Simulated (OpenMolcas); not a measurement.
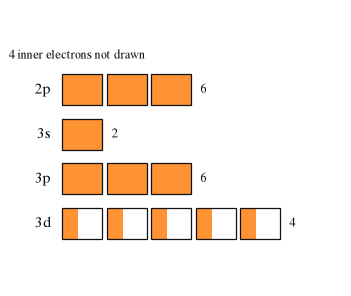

Fig. 1: The outer shells of the leading configuration of the lowest level: a box for each of the 2l + 1 orbitals, shaded by the share of the shell that is filled, with the electron count at the right.

## Multiconfigurational calculation: Fe⁴⁺ (part 1 of 2)

System: Fe⁴⁺, among 6 point charges of −2 e at 2.16 Å, trigonal antiprism (D3d), axial distortion 0.86, whose field is part of the energies.
Method: state-averaged CASSCF, active space 4 electrons in the shell 3d, basis ANO-RCC-VDZP, DKH2 scalar Hamiltonian, spin-orbit coupling by RASSI with atomic mean-field integrals (OpenMolcas).

**Input file**
```
&GATEWAY
Coord
1

Fe 0.0 0.0 0.0
Basis=ANO-RCC-VDZP
Group=XYZ
NoMove
AngMom=0.0 0.0 0.0
AMFI
XField
3 Angstrom 0
0.000000 1.581590 1.471113 -2.000000
1.369697 -0.790795 1.471113 -2.000000
1.369697 0.790795 -1.471113 -2.000000
&SEWARD
&RASSCF
FileOrb=start.orb
Symmetry=1
Spin=5
nActEl=4 0 0
Inactive=3 6
Ras2=5 0
CIRoot=5 5 1
SDav=5
CIMx=300
Iter=120 100
PrWF=0.3
OrbListing=Nothing
MaxOrb=0
>>> COPY $Project.JobIph JOB001
&RASSCF
FileOrb=start.orb
Symmetry=1
Spin=3
nActEl=4 0 0
Inactive=3 6
Ras2=5 0
CIRoot=45 45 1
SDav=45
CIMx=300
Iter=120 100
PrWF=0.3
OrbListing=Nothing
MaxOrb=0
>>> COPY $Project.JobIph JOB002
&RASSCF
FileOrb=start.orb
Symmetry=1
Spin=1
nActEl=4 0 0
Inactive=3 6
Ras2=5 0
CIRoot=50 50 1
SDav=50
CIMx=300
Iter=120 100
PrWF=0.3
OrbListing=Nothing
MaxOrb=0
>>> COPY $Project.JobIph JOB003
&RASSI
NrOfJobIphs=3 5 45 50
1 2 3 4 5
1 2 3 4 5 6 7 8 9 10 11 12 13 14 15 16 17 18 19 20 21 22 23 24 25 26 27
28 29 30 31 32 33 34 35 36 37 38 39 40 41 42 43 44 45
1 2 3 4 5 6 7 8 9 10 11 12 13 14 15 16 17 18 19 20 21 22 23 24 25 26 27
28 29 30 31 32 33 34 35 36 37 38 39 40 41 42 43 44 45 46 47 48 49 50
IphNames
JOB001
JOB002
JOB003
EJob
SpinOrbit
DIPRint=1.0
SOCoupling=1000.0
Subsets=2
Property=9
'ANGMOM' 1 'ANGMOM' 2 'ANGMOM' 3 'MLTPL  1' 1 'MLTPL  1' 2 'MLTPL  1' 3
'AMFI' 1 'AMFI' 2 'AMFI' 3
SOProperty=3
'ANGMOM' 1 'ANGMOM' 2 'ANGMOM' 3
```

The file start.orb holds starting orbitals from an earlier step. A driver script formed the levels outside the program, from RASSI's spin-orbit matrix and the active-space energies, averaged over the components of each term or state.

Command:
```bash
OMP_NUM_THREADS=1 MOLCAS_MEM=1689 MOLCAS_PROJECT=a pymolcas a.inp > a.log  # once for each step of the input, in one work folder
```

**Log (extracts)**
```
--- SEWARD ---
Basis set label: FE.ANO-RCC...5S4P2D1F.

      Electronic valence basis set:
      ------------------
      Associated Effective Charge  26.000000 au
      Associated Actual Charge     26.000000 au
      Nuclear Model: Point charge

      Shell  nPrim  nBasis  Cartesian Spherical Contaminant
         s      21       5        X
         p      15       4        X
         d      10       2                 X
         f       6       1                 X
                  Relativistic Douglas-Kroll-Hess integrals:
                    - DKH order of Hamiltonian: 2
                    - DKH order of Properties : 0
                  Atomic mean-field integrals
--- RASSCF ---
Wave function specifications:
      -----------------------------

      Number of closed shell electrons          18
      Number of electrons in active shells       4
      Max number of holes in RAS1 space          0
      Max nr of electrons in RAS3 space          0
      Number of inactive orbitals                9
      Number of active orbitals                  5
      Number of secondary orbitals              20
      Spin quantum number                      2.0
      State symmetry                             1
Orbital specifications:
      -----------------------

      Symmetry species                           1   2
                                                ag  au
      Frozen orbitals                            0   0
      Inactive orbitals                          3   6
      Active orbitals                            5   0
      RAS1 orbitals                              0   0
      RAS2 orbitals                              5   0
      RAS3 orbitals                              0   0
      Secondary orbitals                         7  13
      Deleted orbitals                           0   0
      Number of basis functions                 15  19
      Number of CSFs                             5
      Number of root(s) required                 5
      Iter CI   SX   CI       RASSCF       Energy    max ROT     max BLB   max BLB  Level Ln srch  Step   QN
          iter iter root      energy       change     param      element    value   shift minimum  type update
 Nr of preliminary CI iterations:   1
      Total energies have been shifted. Add                -1000.00 au
        1   1    6    0  -278.66752041    0.00E+00   2.34E-01*   6  12 2 -6.65E-01*  0.00   0.00    SX    NO
        2   1    6    0  -279.24145267   -5.74E-01*  2.53E-02    4  10 2  2.39E-01*  0.00   0.00    SX    NO
        3   1    6    0  -279.25738353   -1.59E-02* -2.13E-02    6  12 2 -3.73E-02*  0.00   0.00    SX    NO
        4   1    6    0  -279.25907396   -1.69E-03*  9.07E-03    4  10 2  2.28E-02*  0.00   0.00    SX    NO
        5   1    6    0  -279.25941568   -3.42E-04* -2.93E-03    6  12 2 -1.01E-02*  0.00   0.68    QN   YES
        6   1    4    0  -279.25951505   -9.94E-05*  2.18E-04    6  12 2 -1.30E-04*  0.00   1.02    QN   YES
        7   1    4    0  -279.25951509   -4.22E-08* -9.98E-05    6  10 1 -8.31E-05   0.00   0.73    QN   YES
        8   1    3    0  -279.25951510   -1.05E-08*  8.12E-06    4  10 2  8.93E-06   0.00   0.91    QN   YES
        9   1    3    0  -279.25951510   -2.16E-10  -5.52E-07    6  12 2 -1.18E-06   0.00   0.93    QN   YES
      Convergence after  9 iterations
       10   1    3    0  -279.25951510   -2.96E-12  -5.52E-07    6   9 1 -6.59E-08   0.00   0.93    QN   YES
      Natural orbitals and occupation numbers for root  1
      sym 1:   1.000000   1.000000   1.000000   0.000000   1.000000
      Natural orbitals and occupation numbers for root  2
      sym 1:   1.000000  -0.000000   1.000000   1.000000   1.000000
      Natural orbitals and occupation numbers for root  3
      sym 1:   1.000000   1.000000   0.000000   1.000000   1.000000
::    RASSCF root number  1 Total energy:  -1279.26665115
::    RASSCF root number  2 Total energy:  -1279.26665115
::    RASSCF root number  3 Total energy:  -1279.26591982
::    RASSCF root number  4 Total energy:  -1279.24917670
::    RASSCF root number  5 Total energy:  -1279.24917670
--- RASSCF ---
Wave function specifications:
      -----------------------------

      Number of closed shell electrons          18
      Number of electrons in active shells       4
      Max number of holes in RAS1 space          0
      Max nr of electrons in RAS3 space          0
      Number of inactive orbitals                9
      Number of active orbitals                  5
      Number of secondary orbitals              20
      Spin quantum number                      1.0
      State symmetry                             1
Orbital specifications:
      -----------------------

      Symmetry species                           1   2
                                                ag  au
      Frozen orbitals                            0   0
      Inactive orbitals                          3   6
      Active orbitals                            5   0
      RAS1 orbitals                              0   0
      RAS2 orbitals                              5   0
      RAS3 orbitals                              0   0
      Secondary orbitals                         7  13
      Deleted orbitals                           0   0
      Number of basis functions                 15  19
      Number of CSFs                            45
      Number of root(s) required                45
      Iter CI   SX   CI       RASSCF       Energy    max ROT     max BLB   max BLB  Level Ln srch  Step   QN
          iter iter root      energy       change     param      element    value   shift minimum  type update
 Nr of preliminary CI iterations:   1
      Total energies have been shifted. Add                -1000.00 au
        1   1    6    0  -279.07268196    0.00E+00   1.43E-02    6  13 1 -1.72E-02*  0.00   0.00    SX    NO
        2   1    6    0  -279.07349799   -8.16E-04*  4.58E-03    6  12 2 -1.39E-02*  0.00   0.00    SX    NO
        3   1    5    0  -279.07360045   -1.02E-04* -2.27E-03    6  12 2  5.30E-03*  0.00   0.00    SX    NO
        4   1    5    0  -279.07362142   -2.10E-05* -1.03E-03    6  12 2 -2.52E-03*  0.00   0.00    SX    NO
        5   1    5    0  -279.07362589   -4.47E-06* -3.24E-04    6  12 2  1.16E-03*  0.00   0.68    QN   YES
        6   1    3    0  -279.07362710   -1.21E-06*  2.18E-05    6  10 1 -1.17E-05   0.00   1.00    QN   YES
        7   1    3    0  -279.07362710   -1.58E-10   7.89E-06    6  10 1  6.61E-06   0.00   0.64    QN   YES
      Convergence after  7 iterations
        8   1    3    0  -279.07362710   -7.16E-11   7.89E-06    4   7 2  1.21E-08   0.00   0.64    QN   YES
      Natural orbitals and occupation numbers for root  1
      sym 1:   1.213180   0.391188   1.000870   0.405871   0.988890
      Natural orbitals and occupation numbers for root  2
      sym 1:   1.213260   0.405475   0.992207   0.391556   0.997501
      Natural orbitals and occupation numbers for root  3
      sym 1:   0.444073   0.908726   1.101564   0.444074   1.101564
::    RASSCF root number  1 Total energy:  -1279.14706178
::    RASSCF root number  2 Total energy:  -1279.14706178
::    RASSCF root number  3 Total energy:  -1279.14245027
::    RASSCF root number  4 Total energy:  -1279.14190963
::    RASSCF root number  5 Total energy:  -1279.14190963
::    RASSCF root number  6 Total energy:  -1279.13958771
::    RASSCF root number  7 Total energy:  -1279.13925255
::    RASSCF root number  8 Total energy:  -1279.13925255
::    RASSCF root number  9 Total energy:  -1279.13788534
::    RASSCF root number 10 Total energy:  -1279.13719831
::    RASSCF root number 11 Total energy:  -1279.13719831
::    RASSCF root number 12 Total energy:  -1279.12892041
::    RASSCF root number 13 Total energy:  -1279.12892041
::    RASSCF root number 14 Total energy:  -1279.12525760
::    RASSCF root number 15 Total energy:  -1279.12401046
::    RASSCF root number 16 Total energy:  -1279.12401046
::    RASSCF root number 17 Total energy:  -1279.11938408
::    RASSCF root number 18 Total energy:  -1279.11938360
::    RASSCF root number 19 Total energy:  -1279.11788585
::    RASSCF root number 20 Total energy:  -1279.11788585
::    RASSCF root number 21 Total energy:  -1279.11677987
::    RASSCF root number 22 Total energy:  -1279.10933496
::    RASSCF root number 23 Total energy:  -1279.10536166
::    RASSCF root number 24 Total energy:  -1279.10536166
::    RASSCF root number 25 Total energy:  -1279.10460293
::    RASSCF root number 26 Total energy:  -1279.10440826
::    RASSCF root number 27 Total energy:  -1279.10440826
::    RASSCF root number 28 Total energy:  -1279.10290753
::    RASSCF root number 29 Total energy:  -1279.09944646
::    RASSCF root number 30 Total energy:  -1279.09944646
--- RASSCF ---
Wave function specifications:
      -----------------------------

      Number of closed shell electrons          18
      Number of electrons in active shells       4
      Max number of holes in RAS1 space          0
      Max nr of electrons in RAS3 space          0
      Number of inactive orbitals                9
      Number of active orbitals                  5
      Number of secondary orbitals              20
      Spin quantum number                      0.0
      State symmetry                             1
Orbital specifications:
      -----------------------

      Symmetry species                           1   2
                                                ag  au
      Frozen orbitals                            0   0
      Inactive orbitals                          3   6
      Active orbitals                            5   0
      RAS1 orbitals                              0   0
      RAS2 orbitals                              5   0
      RAS3 orbitals                              0   0
      Secondary orbitals                         7  13
      Deleted orbitals                           0   0
      Number of basis functions                 15  19
      Number of CSFs                            50
      Number of root(s) required                50
      Iter CI   SX   CI       RASSCF       Energy    max ROT     max BLB   max BLB  Level Ln srch  Step   QN
          iter iter root      energy       change     param      element    value   shift minimum  type update
 Nr of preliminary CI iterations:   1
      Total energies have been shifted. Add                -1000.00 au
        1   1    5    0  -278.98116291    0.00E+00   5.87E-03    4  11 1 -7.16E-03*  0.00   0.00    SX    NO
        2   1    5    0  -278.98137584   -2.13E-04* -1.84E-03    6  12 2 -7.13E-03*  0.00   0.00    SX    NO
        3   1    5    0  -278.98140160   -2.58E-05* -9.14E-04    6  12 2  2.64E-03*  0.00   0.00    SX    NO
        4   1    5    0  -278.98140678   -5.18E-06* -4.09E-04    6  12 2 -1.26E-03*  0.00   0.00    SX    NO
        5   1    5    0  -278.98140786   -1.08E-06*  1.28E-04    6  12 2  5.67E-04*  0.00   0.69    QN   YES
        6   1    3    0  -278.98140814   -2.83E-07*  2.99E-06    6  10 1 -1.62E-06   0.00   1.00    QN   YES
        7   1    3    0  -278.98140814   -7.73E-12   9.83E-07    6  10 1  7.93E-07   0.00   0.61    QN   YES
      Convergence after  7 iterations
        8   1    3    0  -278.98140814   -5.46E-12   9.83E-07    5   8 2  1.03E-08   0.00   0.61    QN   YES
      Natural orbitals and occupation numbers for root  1
      sym 1:   1.164771   0.442179   0.959251   0.443219   0.990580
      Natural orbitals and occupation numbers for root  2
      sym 1:   0.990525   0.443341   0.959283   0.442060   1.164791
      Natural orbitals and occupation numbers for root  3
      sym 1:   1.329145   0.622369   1.329140   0.622363   0.096982
::    RASSCF root number  1 Total energy:  -1279.08566024
::    RASSCF root number  2 Total energy:  -1279.08566024
::    RASSCF root number  3 Total energy:  -1279.08563078
::    RASSCF root number  4 Total energy:  -1279.08516320
::    RASSCF root number  5 Total energy:  -1279.08413950
::    RASSCF root number  6 Total energy:  -1279.08413950
::    RASSCF root number  7 Total energy:  -1279.08059567
::    RASSCF root number  8 Total energy:  -1279.07919146
::    RASSCF root number  9 Total energy:  -1279.07744745
::    RASSCF root number 10 Total energy:  -1279.07744745
::    RASSCF root number 11 Total energy:  -1279.07616954
::    RASSCF root number 12 Total energy:  -1279.07483354
::    RASSCF root number 13 Total energy:  -1279.07483354
::    RASSCF root number 14 Total energy:  -1279.07044602
::    RASSCF root number 15 Total energy:  -1279.06914125
::    RASSCF root number 16 Total energy:  -1279.06914125
::    RASSCF root number 17 Total energy:  -1279.06486733
::    RASSCF root number 18 Total energy:  -1279.06486733
::    RASSCF root number 19 Total energy:  -1279.06205645
::    RASSCF root number 20 Total energy:  -1279.06205645
::    RASSCF root number 21 Total energy:  -1279.06114082
::    RASSCF root number 22 Total energy:  -1279.05936485
::    RASSCF root number 23 Total energy:  -1279.03725899
::    RASSCF root number 24 Total energy:  -1279.03017510
::    RASSCF root number 25 Total energy:  -1279.03017510
::    RASSCF root number 26 Total energy:  -1279.01928575
::    RASSCF root number 27 Total energy:  -1279.01928575
::    RASSCF root number 28 Total energy:  -1279.00852937
::    RASSCF root number 29 Total energy:  -1278.99477552
::    RASSCF root number 30 Total energy:  -1278.99464023
```

(Continued in part 2.) Outcome of the run: converged.

Timing: the OpenMolcas run behind this needed 34 s (wall time) on one thread of Intel Xeon Platinum 8259CL (Skylake/Cascade Lake). The host was shared with other jobs, which can slow a run.
